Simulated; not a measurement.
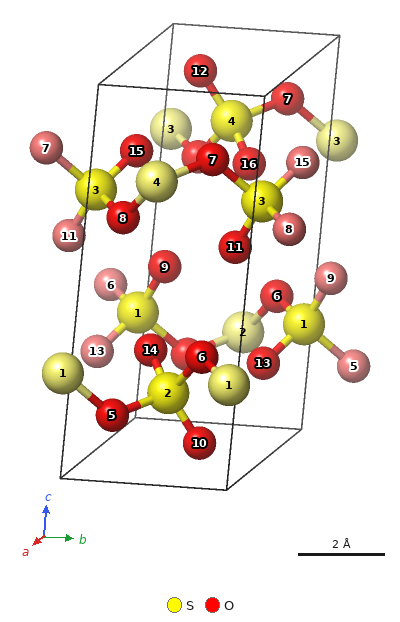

Figure 1. The input geometry (ball-and-stick view of the cell of the calculation, seen slightly off an axis; neighbours outside the cell are drawn fainter; atoms are numbered from 1 in the order of the input).

## Geometry relaxation of SO$_{3}$ (part 1 of 3)

- system: SO$_{3}$ (P2₁/c, 16 atoms in the cell)
- method: DFT, r2SCAN, plane-wave PAW, default files, scalar-relativistic, no spin polarisation

The structure derives from an entry of the Crystallography Open Database. It belongs to a series of runs on one base structure; here: functional r2SCAN, ions relaxed at fixed cell. Figures and captions count atoms from 1; the log counts them from 0 in places.

Output:
```
Warning: output.stress: scf.convergence.dr2_threshold = 1e-7 eV (the SCF's general default) is looser than the 1.6e-9 eV advised for a printed stress (1e-10 eV for each atom of the cell: 16). What an SCF threshold leaves in a stress goes as its square root, and in the free energy as the threshold itself, and one threshold admits the most on a small cell: of the crystals measured, under no hybrid functional and no lock of the moments, on runs that ended without the residual-converged pass, on stresses that held no estimate of that error, the worst erred by over 100 MPa in a component at 1e-7 eV an atom and by under 5 at 1e-10. Every solve of this run answers to scf.convergence.dr2_threshold, and the tensor of one is reported: a single SCF on the reported geometry and on this run's grids (its basis.xc_grid and basis.ecutrho_ratio typed), with scf.convergence.dr2_threshold at 1.6e-9 eV or tighter, prints it and tightens no other solve. Else set scf.convergence.dr2_threshold to 1.6e-9 eV or tighter. The threshold is an SCF's pass mark: one that does not reach it within its budget of iterations ends unconverged, or closes short of it on a stop that the run arms, and scf.convergence.dr2_threshold's page says what that costs each kind of run
Engine: dft, x86_64-unknown-linux-gnu
Pseudopotentials: kind: paw
Pseudopotential: S, paw, valence charge 6, recommended cutoff 500 eV (meta_gga), S.paw
Pseudopotential: O, paw, valence charge 6, recommended cutoff 500 eV (meta_gga), O.paw
Functional definition: r2SCAN
  parameter k0 = 0.174
  parameter k1 = 0.065
  parameter a1 = 4.9479
  exchange = r2scan_x(k0 = k0, k1 = k1, a1 = a1)
  correlation = r2scan_c
Crystal: 16 atoms, lattice volume = 220.455 Å³
Basis set: ecut = 500 eV, 5625 PW (Γ), exchange–correlation on 192×120×288 points (64 copies of the dense FFT grid, shifted against one another)
Bands: 64, of which v1, the nominal top of the filled ones, is band 48 counted from 1 (47 counted from 0)
Symmetry: 4 space group operations
Space group: P21/c (ITA 14), of the structure as read, at distance tolerance 6.0e-5 Å
k-points: 32 of 105
Non-local potential: S, projectors of the file, l = 0: 2, l = 1: 2, l = 2: 2
Non-local potential: O, projectors of the file, l = 0: 2, l = 1: 2, l = 2: 1
PAW form: soft (Blöchl's): semilocal exchange-correlation on the pseudo side does not see the compensation charge
PAW frozen core: S, regenerated for the run's functional (the file was generated under x = pbe(κ = 0.804, μ = 0.2195149727645171), c = pbe(β = 0.06672455060314922))
PAW frozen core: O, regenerated for the run's functional (the file was generated under x = pbe(κ = 0.804, μ = 0.2195149727645171), c = pbe(β = 0.06672455060314922))
PAW one-centre angular grid: S, 302 points (default); XC on 160 Gauss nodes
PAW one-centre angular grid: O, 302 points (default); XC on 160 Gauss nodes
Initial density: superposition of atomic densities (neutral atoms: chi_scale 0, normalization atom), corrected by the library's trained network
Initial wavefunctions: pseudopotential atomic-orbital guess
Functional: x = r2scan, c = r2scan; τ floored in thin density (d = 2e-4 eV/Å³)
SCF iter   1: F=—  HF=-10432.567464 eV  |F-HF|=—  |Δ(HF+E_count)|=         —  Δρ=9.48e-3  dr2=2.28e-1  dr2_τ=2.00e0  ethr=1.77e-3  ⟨swp⟩=7.1  Hψ=10062  notcnv=0  defer=105
preconditioner: auto → Resta (q_TF=auto, 2.375 Å⁻¹)  ε∞=2.9  [insulator: Δε(μ)=6.608 eV  Ē_g=17.749 eV  σ=0.010 eV  W_gap=1.00  n_scr=50 (ndim 8)  ℏωp=24.5 eV  f_vac=0.219  D(μ)=0.00/eV (n_scr^D=0)  ε∞_Penn≈2.9]
SCF iter   2: F=—  HF=-10432.789378 eV  |F-HF|=—  |Δ(HF+E_count)|=   2.22e-1  Δρ=5.14e-3  dr2=2.33e-2  dr2_τ=7.40e-3  ethr=2.37e-4  ⟨swp⟩=3.0  Hψ=4179  notcnv=0  defer=287
SCF iter   3: F=—  HF=-10432.782531 eV  |F-HF|=—  |Δ(HF+E_count)|=   6.85e-3  Δρ=1.65e-3  dr2=3.12e-3  dr2_τ=5.11e-4  ethr=2.42e-5  ⟨swp⟩=2.3  Hψ=3140  notcnv=0  defer=287
SCF iter   4: F=—  HF=-10432.781408 eV  |F-HF|=—  |Δ(HF+E_count)|=   1.12e-3  Δρ=4.46e-4  dr2=2.83e-4  dr2_τ=5.21e-5  ethr=3.25e-6  ⟨swp⟩=2.0  Hψ=3475  notcnv=0  defer=287
SCF iter   5: F=—  HF=-10432.781441 eV  |F-HF|=—  |Δ(HF+E_count)|=   3.29e-5  Δρ=1.83e-4  dr2=4.78e-5  dr2_τ=7.72e-6  ethr=2.95e-7  ⟨swp⟩=2.0  Hψ=2852  notcnv=0  defer=287
SCF iter   6: F=-10432.781458 eV  HF=-10432.781457 eV  |F-HF|=9.69e-7  |Δ(HF+E_count)|=   1.59e-5  Δρ=3.08e-5  dr2=3.08e-6  dr2_τ=2.50e-7  ethr=1.04e-8  ⟨swp⟩=11.0  Hψ=18308  notcnv=0
SCF 1 converged in 6 iterations: F = -10432.781458 eV  dr2 = 3.08e-6
  greatest PAW one-centre occupation: 0.892 electrons in one spin orbital (limit 2), on the O atom at site 11 (counted from 0), in its partial waves of l = 0
relax step   1: F+E_penalty+E_count = -10432.78145770 eV  Δ(F+E_penalty+E_count) = +0.000e0 eV  max|allowed force component| = 7.038e-1 eV/Å  Δτ_max = 0.0000 Å  (6 SCF iters, dr2 threshold 1.00e-5 eV, accepted)
Initial density: handed on by an earlier stage of this run
Initial wavefunctions: those handed on with the density
iter 1 solved again at ethr=7.82e-5 eV; its pass at ethr=3.10e-3 eV (dr2=7.51e-2 eV) is discarded
SCF iter   1: F=—  HF=-10432.774999 eV  |F-HF|=—  |Δ(HF+E_count)|=         —  Δρ=1.07e-2  dr2=7.55e-2  dr2_τ=7.76e-1  ethr=7.82e-5  ⟨swp⟩=2.0  Hψ=8403  notcnv=0  defer=287
preconditioner: auto → Resta (q_TF=auto, 2.375 Å⁻¹)  ε∞=2.9  [insulator: Δε(μ)=6.441 eV  Ē_g=17.620 eV  σ=0.010 eV  W_gap=1.00  n_scr=50 (ndim 8)  ℏωp=24.5 eV  f_vac=0.220  D(μ)=0.00/eV (n_scr^D=0)  ε∞_Penn≈2.9]
SCF iter   2: F=—  HF=-10432.853219 eV  |F-HF|=—  |Δ(HF+E_count)|=   7.82e-2  Δρ=5.83e-3  dr2=2.34e-2  dr2_τ=2.31e-3  ethr=7.82e-5  ⟨swp⟩=2.0  Hψ=3371  notcnv=0  defer=287
SCF iter   3: F=—  HF=-10432.856495 eV  |F-HF|=—  |Δ(HF+E_count)|=   3.28e-3  Δρ=1.70e-3  dr2=4.43e-3  dr2_τ=7.73e-4  ethr=2.44e-5  ⟨swp⟩=2.1  Hψ=3334  notcnv=0  defer=287
SCF iter   4: F=—  HF=-10432.855635 eV  |F-HF|=—  |Δ(HF+E_count)|=   8.60e-4  Δρ=4.27e-4  dr2=1.64e-4  dr2_τ=2.59e-5  ethr=4.61e-6  ⟨swp⟩=2.4  Hψ=3146  notcnv=0  defer=287
SCF iter   5: F=—  HF=-10432.855737 eV  |F-HF|=—  |Δ(HF+E_count)|=   1.02e-4  Δρ=1.18e-4  dr2=1.81e-5  dr2_τ=2.47e-6  ethr=1.71e-7  ⟨swp⟩=2.0  Hψ=3126  notcnv=0  defer=287
SCF iter   6: F=-10432.855751 eV  HF=-10432.855753 eV  |F-HF|=1.74e-6  |Δ(HF+E_count)|=   1.56e-5  Δρ=4.47e-5  dr2=4.50e-6  dr2_τ=5.01e-7  ethr=1.88e-8  ⟨swp⟩=11.0  Hψ=15900  notcnv=0
SCF 2 converged in 6 iterations: F = -10432.855751 eV  dr2 = 4.50e-6
[... from here on the iterations of each SCF are left out, up to the last one ...]
  Residual-converged pass: ⟨swp⟩=1.0  Hψ=2176  notcnv=0  max |occ|·‖R‖ = 7.0e-9 eV (tolerance 1.0e-8 eV)  dr2=4.50e-6  dr2_τ=5.01e-7  dr2_onsite=2.03e-7  max |Δocc| = 0.0e0
relax step   2: F+E_penalty+E_count = -10432.85575082 eV  Δ(F+E_penalty+E_count) = -7.429e-2 eV  max|allowed force component| = 3.870e-1 eV/Å  Δτ_max = 0.0460 Å  (6 SCF iters, dr2 threshold 3.10e-5 eV, accepted)
preconditioner: auto → Resta (q_TF=auto, 2.375 Å⁻¹)  ε∞=3.0  [insulator: Δε(μ)=6.211 eV  Ē_g=17.490 eV  σ=0.010 eV  W_gap=1.00  n_scr=50 (ndim 8)  ℏωp=24.5 eV  f_vac=0.210  D(μ)=0.00/eV (n_scr^D=0)  ε∞_Penn≈3.0]
SCF 3 converged in 7 iterations: F = -10432.928162 eV  dr2 = 6.83e-7
relax step   3: F+E_penalty+E_count = -10432.92816244 eV  Δ(F+E_penalty+E_count) = -7.241e-2 eV  max|allowed force component| = 2.388e-1 eV/Å  Δτ_max = 0.0904 Å  (7 SCF iters, dr2 threshold 9.36e-6 eV, accepted)
preconditioner: auto → Resta (q_TF=auto, 2.375 Å⁻¹)  ε∞=3.0  [insulator: Δε(μ)=6.206 eV  Ē_g=17.519 eV  σ=0.010 eV  W_gap=1.00  n_scr=50 (ndim 8)  ℏωp=24.5 eV  f_vac=0.213  D(μ)=0.00/eV (n_scr^D=0)  ε∞_Penn≈3.0]
SCF 4 converged in 5 iterations: F = -10432.919113 eV  dr2 = 1.52e-5
relax step   4: F+E_penalty+E_count = -10432.91911261 eV  Δ(F+E_penalty+E_count) = +9.050e-3 eV  max|allowed force component| = 6.921e-1 eV/Å  Δτ_max = 0.0489 Å  (5 SCF iters, dr2 threshold 1.72e-5 eV, rejected (line search))
preconditioner: auto → Resta (q_TF=auto, 2.375 Å⁻¹)  ε∞=3.0  [insulator: Δε(μ)=6.229 eV  Ē_g=17.530 eV  σ=0.010 eV  W_gap=1.00  n_scr=50 (ndim 8)  ℏωp=24.5 eV  f_vac=0.212  D(μ)=0.00/eV (n_scr^D=0)  ε∞_Penn≈3.0]
SCF 5 converged in 8 iterations: F = -10432.936572 eV  dr2 = 3.21e-8
relax step   5: F+E_penalty+E_count = -10432.93657164 eV  Δ(F+E_penalty+E_count) = -8.409e-3 eV  max|allowed force component| = 8.345e-2 eV/Å  Δτ_max = 0.0235 Å  (8 SCF iters, accepted)
preconditioner: auto → Resta (q_TF=auto, 2.375 Å⁻¹)  ε∞=3.0  [insulator: Δε(μ)=6.229 eV  Ē_g=17.514 eV  σ=0.010 eV  W_gap=1.00  n_scr=50 (ndim 8)  ℏωp=24.5 eV  f_vac=0.212  D(μ)=0.00/eV (n_scr^D=0)  ε∞_Penn≈3.0]
SCF 6 converged in 6 iterations: F = -10432.937309 eV  dr2 = 6.36e-8
relax step   6: F+E_penalty+E_count = -10432.93730853 eV  Δ(F+E_penalty+E_count) = -7.369e-4 eV  max|allowed force component| = 7.789e-2 eV/Å  Δτ_max = 0.0075 Å  (6 SCF iters, dr2 threshold 8.51e-7 eV, accepted)
preconditioner: auto → Resta (q_TF=auto, 2.375 Å⁻¹)  ε∞=3.0  [insulator: Δε(μ)=6.240 eV  Ē_g=17.522 eV  σ=0.010 eV  W_gap=1.00  n_scr=50 (ndim 8)  ℏωp=24.5 eV  f_vac=0.212  D(μ)=0.00/eV (n_scr^D=0)  ε∞_Penn≈3.0]
SCF 7 converged in 5 iterations: F = -10432.938059 eV  dr2 = 2.82e-7
relax step   7: F+E_penalty+E_count = -10432.93805874 eV  Δ(F+E_penalty+E_count) = -7.502e-4 eV  max|allowed force component| = 5.563e-3 eV/Å  Δτ_max = 0.0042 Å  (5 SCF iters, dr2 threshold 7.41e-7 eV, accepted)
preconditioner: auto → Resta (q_TF=auto, 2.375 Å⁻¹)  ε∞=3.0  [insulator: Δε(μ)=6.241 eV  Ē_g=17.523 eV  σ=0.010 eV  W_gap=1.00  n_scr=50 (ndim 8)  ℏωp=24.5 eV  f_vac=0.212  D(μ)=0.00/eV (n_scr^D=0)  ε∞_Penn≈3.0]
SCF 8 converged in 2 iterations: F = -10432.938059 eV  dr2 = 9.16e-8
relax step   8: F+E_penalty+E_count = -10432.93805880 eV  Δ(F+E_penalty+E_count) = -5.727e-8 eV  max|allowed force component| = 5.531e-3 eV/Å  Δτ_max = 0.0000 Å  (2 SCF iters, accepted)
NSCF: frozen V_eff on 32 k-points
the band table was solved once a step of the walk had ended and its energy, with any forces and stress, was formed, with the checks that follow a solve (10928 applications of the Hamiltonian). They found nothing against the state; the energy, forces and stress were not computed again (output.eigenvalues in the input reference)
iter 1 solved again at ethr=9.54e-11 eV; its pass at ethr=3.10e-3 eV (dr2=9.16e-8 eV) is discarded
SCF iter   1: F=—  HF=-10432.938059 eV  |F-HF|=—  |Δ(HF+E_count)|=         —  Δρ=6.71e-6  dr2=9.16e-8  dr2_τ=7.73e-9  ethr=9.54e-11  ⟨swp⟩=1.0  Hψ=5751  notcnv=0
preconditioner: auto → Resta (q_TF=auto, 2.375 Å⁻¹)  ε∞=3.0  [insulator: Δε(μ)=6.241 eV  Ē_g=17.516 eV  σ=0.010 eV  W_gap=1.00  n_scr=50 (ndim 8)  ℏωp=24.5 eV  f_vac=0.212  D(μ)=0.00/eV (n_scr^D=0)  ε∞_Penn≈3.0]
SCF iter   2: F=-10432.938059 eV  HF=-10432.938059 eV  |F-HF|=3.54e-8  |Δ(HF+E_count)|=   4.85e-8  Δρ=4.16e-6  dr2=3.86e-8  dr2_τ=1.84e-9  ethr=9.54e-11  ⟨swp⟩=8.0  Hψ=11866  notcnv=0
SCF 9 converged in 2 iterations: F = -10432.938059 eV  dr2 = 3.86e-8
```

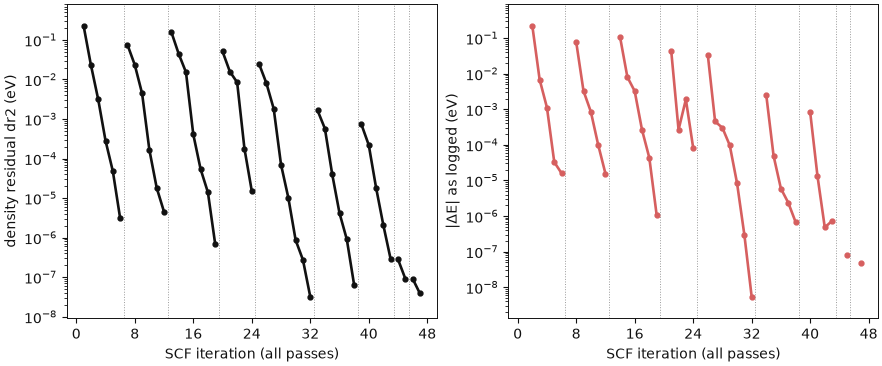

Figure 2. Convergence of the self-consistent field: density residual dr2 and size of the energy change against the SCF iteration. Dotted lines part the SCF passes that the log prints in full.

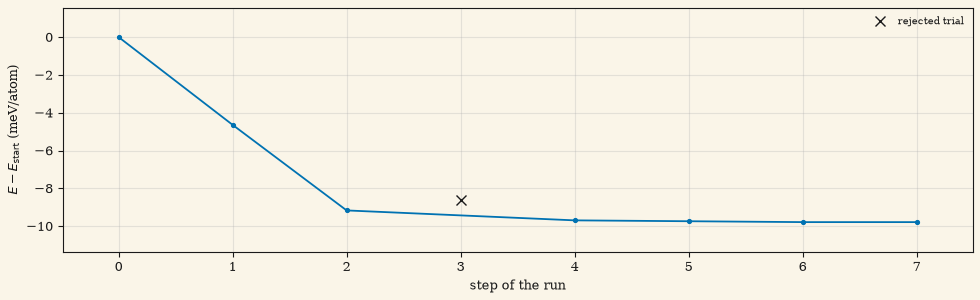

Figure 3. Progress of the relaxation, step by step (the first geometry is step 0 here and step 1 in the log).

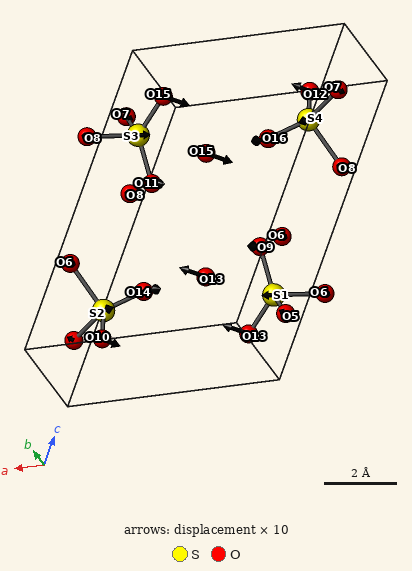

Figure 4. The starting structure with the displacements as black arrows, magnified 10 times (ball-and-stick view of the cell of the calculation, with bonded neighbours outside it, seen at an oblique angle). After 7 geometry steps the energy has fallen by 9.8 meV per atom. Largest force component: 0.7 eV/Å at the start, 0.0055 eV/Å at the end. The line search rejected the trial step at point 3 (counted from 0) and went back. The largest moves, 0.081 Å, are those of O13, O14, O15 and O16. Largest moves by element: O 0.081 Å, S 0.035 Å. The cell stays as it was. Among the contacts that change: S1–O6 1.592 → 1.631 Å, S1–O13 1.414 → 1.408 Å. Among the angles that change: O10–S2–O14 128.8° → 126.2°, O5–S2–O14 107.0° → 109.5°. The space group stays P2_1/c (No. 14). (Atoms are counted from 1 in the order of the input.)

```
NSCF: frozen V_eff on 32 k-points
the band table was solved once a step of the walk had ended and its energy, with any forces and stress, was formed, with the checks that follow a solve (8467 applications of the Hamiltonian). They found nothing against the state; the energy, forces and stress were not computed again (output.eigenvalues in the input reference)
SCF converged after 2 iterations
Free energy (F): -10432.938059 eV
Harris-Foulkes:  -10432.938059 eV  (|F-HF|=3.54e-8)
Internal energy: -10432.938059 eV  (E = F + TS)
E sigma→0 (E₀):  -10432.938059 eV
Fermi energy:    3.213765 eV
--- Per-component energies (eV) ---
  E_band       = -755.096102
  E_kinetic    = 2588.546101
  E_local      = -7150.994117  (includes V_loc(G=0)·N_el)
  E_nonlocal   = 673.400448
  E_hartree    = 2576.002669
  E_xc         = -1244.747034
  E_vxc        = -1655.862601  (∫ρ·V_xc dr)
  E_paw        = -4361.889128  (= ΣΔE_a)
  E_vpaw       = -470.504177  (= ΣTr[D̂ρ^β])
  E_aug_tail   = 0.012006  (compensation charges beyond the density's cutoff)
  E_vtau       = 108.301230  (kinetic-family band-sum trace: ∫τ·v_τ [+ j·A + Jᵃ·Aᵃ] dr)
  E_ewald      = -3512.446644
  E_core_change = -0.822358  (= ΣΔE_core)
  E_smearing   = -0.000000  (= −TS)
  E_closure    = 0.000000  (closes the sum)
  Σ components = -10432.938059   (vs F -10432.938059, Δ=0.00e0)
--- Forces (eV/Å), atoms counted from 1 ---
  atom   1  S      0.00186557    -0.00552561    -0.00536657
  atom   2  S     -0.00186557    -0.00552561     0.00536657
  atom   3  S     -0.00186557     0.00552561     0.00536657
  atom   4  S      0.00186557     0.00552561    -0.00536657
  atom   5  O     -0.00168895     0.00336058    -0.00108912
  atom   6  O      0.00168895     0.00336058     0.00108912
  atom   7  O      0.00168895    -0.00336058     0.00108912
  atom   8  O     -0.00168895    -0.00336058    -0.00108912
  atom   9  O     -0.00139708     0.00269159     0.00003658
  atom  10  O      0.00139708     0.00269159    -0.00003658
  atom  11  O      0.00139708    -0.00269159    -0.00003658
  atom  12  O     -0.00139708    -0.00269159     0.00003658
  atom  13  O      0.00222648    -0.00104018     0.00237246
  atom  14  O     -0.00222648    -0.00104018    -0.00237246
  atom  15  O     -0.00222648     0.00104018    -0.00237246
  atom  16  O      0.00222648     0.00104018     0.00237246
  max |Σ_I F_I| component: 0.00e0 eV/Å
--- Stress (GPa, compression-positive) ---
        0.141739       0.000000       0.016337
        0.000000       0.309290       0.000000
        0.016339       0.000000       0.015619
  P = ⅓ Tr σ = 0.1555 GPa (1.555 kbar)
```

The run behind this (16 atoms in its input) took 2.6 min of wall time on 4 threads of Intel Xeon Platinum 8259CL (Skylake/Cascade Lake), with a peak memory of 1.5 GiB. The command was `dft run input.yaml --threads 4 --pin off --max-ram 8192MiB --backend cpu --events-out ev --progress --plain --runs-dir out`. The host was shared, and the program was a development build.
